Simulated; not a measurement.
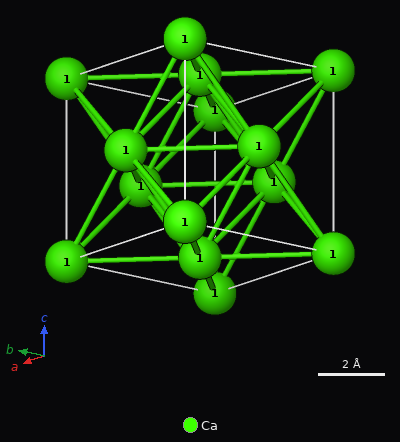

Fig. 1: The input geometry (ball-and-stick view of the cell 4 times as large as that of the calculation, set on its symmetry axes, seen at an oblique angle; atoms are numbered from 1 in the order of the input). Near neighbours in the crystal (not all of them lie inside the picture): Ca has 12 Ca at 4.09 Å.

Single-point calculation of Ca

- system: Ca (Fm-3m, 1 atom in the cell)
- method: DFT, PBE, plane waves, PAW, no spin polarisation

The structure derives from an entry of the Crystallography Open Database. The geometry comes from this level: r2SCAN (a point of a series of volumes). Figures and captions count atoms from 1; the log counts them from 0 in places.

### Input file
```yaml
crystal:
  lattice:
    - [0.0, 2.8898056158, 2.8898056158]
    - [2.8898056158, 0.0, 2.8898056158]
    - [2.8898056158, 2.8898056158, 0.0]
  atoms:
    - { symbol: Ca, position: [0.0, 0.0, 0.0] }
kpoints:
  mp_grid: { grid: [4, 4, 4] }
hamiltonian:
  xc: pbe
scf:
  occupations: { method: fermi_dirac, width: 0.02 }
  n_extra_bands: 4
output:
  forces: true
  stress: true
  eigenvalues: true
basis:
  ecutwfc: 260
```

Run on 2 threads of AMD EPYC (Zen 3), 128 GiB of memory available, shared host.

Run as:
```bash
dft run input.yaml --threads 2 --pin off --max-ram 3686MiB --backend cpu --events-out ev --progress --plain --runs-dir out
```

### Output
```
Warning: basis.ecutwfc = 260 eV is below the records' recommended 420 eV, and the density's cutoff is lower with it unless basis.ecutrho_ratio is high enough to keep the records' density cutoff: compare with a run at a higher cutoff
scf.n_extra_bands = 4 over 5 filled bands (N_el = 10.0): the run solves 9 bands
Engine: dft, x86_64-unknown-linux-gnu
Pseudopotentials: kind: paw
Pseudopotential: Ca, paw, valence charge 10, recommended cutoff 420 eV (normal), Ca.paw
Functional definition: PBE
  parameter kappa = 0.804
  parameter beta = 0.06672455060314922
  exchange = pbe_x(kappa = kappa, mu = beta*pi^2/3)
  correlation = pbe_c(beta = beta)
Crystal: 1 atoms, lattice volume = 48.265 Å³
Basis set: ecut = 260 eV, 459 PW (Γ), exchange–correlation on 48×48×48 points (8 copies of the dense FFT grid, shifted against one another)
Bands: 9, of which v1, the nominal top of the filled ones, is band 5 counted from 1 (4 counted from 0)
Symmetry: 48 space group operations
Space group: Fm-3m (ITA 225), of the structure as read, at distance tolerance 3.6e-5 Å
k-points: 8 of 64
Non-local potential: Ca, projectors of the file, l = 0: 3, l = 1: 2, l = 2: 2
PAW form: soft (Blöchl's): semilocal exchange-correlation on the pseudo side does not see the compensation charge
PAW one-centre angular grid: Ca, 110 points (default); XC on 64 Gauss nodes
Initial density: superposition of atomic densities (neutral atoms: chi_scale 0, normalization atom), corrected by the library's trained network
Initial wavefunctions: pseudopotential atomic-orbital guess
Functional: x = pbe(κ = 0.804, μ = 0.2195149727645171), c = pbe(β = 0.06672455060314922)
SCF iter   1: F=—  HF=-1816.787687 eV  |F-HF|=—  |Δ(HF+E_count)|=         —  Δρ=4.40e-3  dr2=6.43e-3  ethr=1.77e-3  ⟨swp⟩=5.5  Hψ=548  notcnv=0
preconditioner: auto → none  [insulator: Δε(μ)=0.532 eV  Ē_g=3.459 eV  σ=0.020 eV  W_gap=0.67  n_scr=8 (ndim 8)  ℏωp=7.6 eV  f_vac=0.000  D(μ)=2.09/eV (n_scr^D=14)  ε∞_Penn≈5.8]
SCF iter   2: F=—  HF=-1816.785826 eV  |F-HF|=—  |Δ(HF+E_count)|=   1.86e-3  Δρ=1.64e-3  dr2=5.41e-4  ethr=6.43e-5  ⟨swp⟩=3.0  Hψ=207  notcnv=0
SCF iter   3: F=—  HF=-1816.785932 eV  |F-HF|=—  |Δ(HF+E_count)|=   1.06e-4  Δρ=5.40e-4  dr2=5.82e-5  ethr=5.41e-6  ⟨swp⟩=1.0  Hψ=72  notcnv=0
SCF iter   4: F=—  HF=-1816.785950 eV  |F-HF|=—  |Δ(HF+E_count)|=   1.86e-5  Δρ=1.87e-5  dr2=1.07e-7  ethr=5.82e-7  ⟨swp⟩=1.1  Hψ=74  notcnv=0
iter 5 did not close the SCF: its close was put off for the readings that it lacked (scf_convergence_deferred on its scf_iter line)
SCF iter   5: F=-1816.785950 eV  HF=-1816.785950 eV  |F-HF|=1.14e-9  |Δ(HF+E_count)|=   6.05e-9  Δρ=2.31e-6  dr2=1.46e-9  ethr=1.07e-9  ⟨swp⟩=2.2  Hψ=114  notcnv=0
SCF iter   6: F=-1816.785950 eV  HF=-1816.785950 eV  |F-HF|=2.11e-11  |Δ(HF+E_count)|=   1.48e-9  Δρ=2.84e-7  dr2=3.47e-11  ethr=1.46e-11  ⟨swp⟩=1.6  Hψ=216  notcnv=0
SCF 1 converged in 6 iterations: F = -1816.785950 eV  dr2 = 3.47e-11
  greatest PAW one-centre occupation: 0.995 electrons in one spin orbital (limit 2), on the Ca atom at site 0 (counted from 0), in its partial waves of l = 0
```

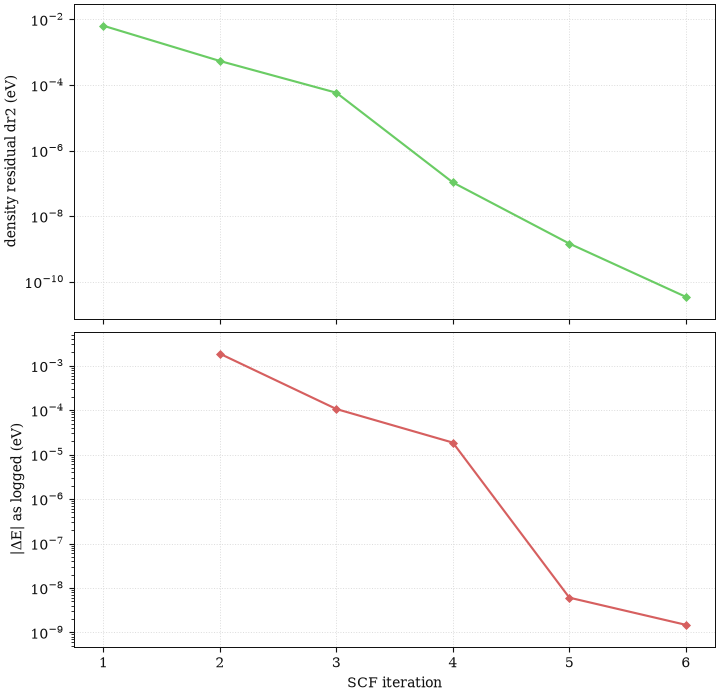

Fig. 2: Convergence of the self-consistent field: density residual dr2 and size of the energy change against the SCF iteration. The residual falls at every step.

```
SCF converged after 6 iterations
Free energy (F): -1816.785950 eV
Harris-Foulkes:  -1816.785950 eV  (|F-HF|=2.11e-11)
Internal energy: -1816.783530 eV  (E = F + TS)
E sigma→0 (E₀):  -1816.784740 eV
Entropy (-TS):   -0.002420 eV (-2.420 meV/atom)
Fermi energy:    4.325835 eV
--- Per-component energies (eV) ---
  E_band       = -187.245350
  E_kinetic    = 274.258617
  E_local      = -887.419983  (includes V_loc(G=0)·N_el)
  E_nonlocal   = 62.928499
  E_hartree    = 297.947821
  E_xc         = -135.379997
  E_vxc        = -168.698671  (∫ρ·V_xc dr)
  E_paw        = -857.969409  (= ΣΔE_a)
  E_vpaw       = -64.209579  (= ΣTr[D̂ρ^β])
  E_aug_tail   = -0.000036  (compensation charges beyond the density's cutoff)
  E_ewald      = -571.149043
  E_smearing   = -0.002420  (= −TS)
  E_closure    = 0.000000  (closes the sum)
  Σ components = -1816.785950   (vs F -1816.785950, Δ=0.00e0)
--- Forces (eV/Å), atoms counted from 1 ---
  atom   1  Ca     0.00000000    -0.00000000     0.00000000
  max |Σ_I F_I| component: 4.83e-32 eV/Å
--- Stress (GPa, compression-positive) ---
       -1.866946      -0.000000       0.000000
        0.000000      -1.866946      -0.000000
       -0.000000       0.000000      -1.866946
  P = ⅓ Tr σ = -1.8669 GPa (-18.669 kbar)
--- Band table (eV; the first three rows and the last of 8) ---
  k-point 0: bands = ["-38.3909", "-19.2890", "-19.2890", "-19.2890", "0.2786", "6.2478", "6.2478", "6.2478", "7.1762"]
  k-point 1: bands = ["-38.3907", "-19.3351", "-19.3006", "-19.3006", "1.1973", "5.4056", "6.3393", "6.3393", "7.1589"]
  k-point 2: bands = ["-38.3864", "-19.3726", "-19.3058", "-19.3058", "3.1269", "3.8267", "6.1318", "6.1318", "7.7616"]
  k-point 7: bands = ["-38.3843", "-19.3474", "-19.3474", "-19.3235", "4.3398", "4.7084", "4.7084", "6.3147", "7.9020"]
```

### Summary

| quantity | value |
| --- | --- |
| outcome | converged |
| space group (tolerance 0.01 Å) | Fm-3m (225) |
| electrons treated | 10 |
| free energy | −1816.7860 eV |
| Fermi energy | 4.326 eV |
| band gap | none (metallic) |
| pressure | −1.87 GPa |
| largest force (length of the vector) | under 0.001 eV/Å |
| peak memory | 0.27 GiB |

### Remarks

Warnings of the run: the cutoff is below the recommended one.

Cost: the PBE single point behind this took 0.35 s on 2 threads of AMD EPYC 7R43 (Zen 3). The machine was shared, and the program was a development build.
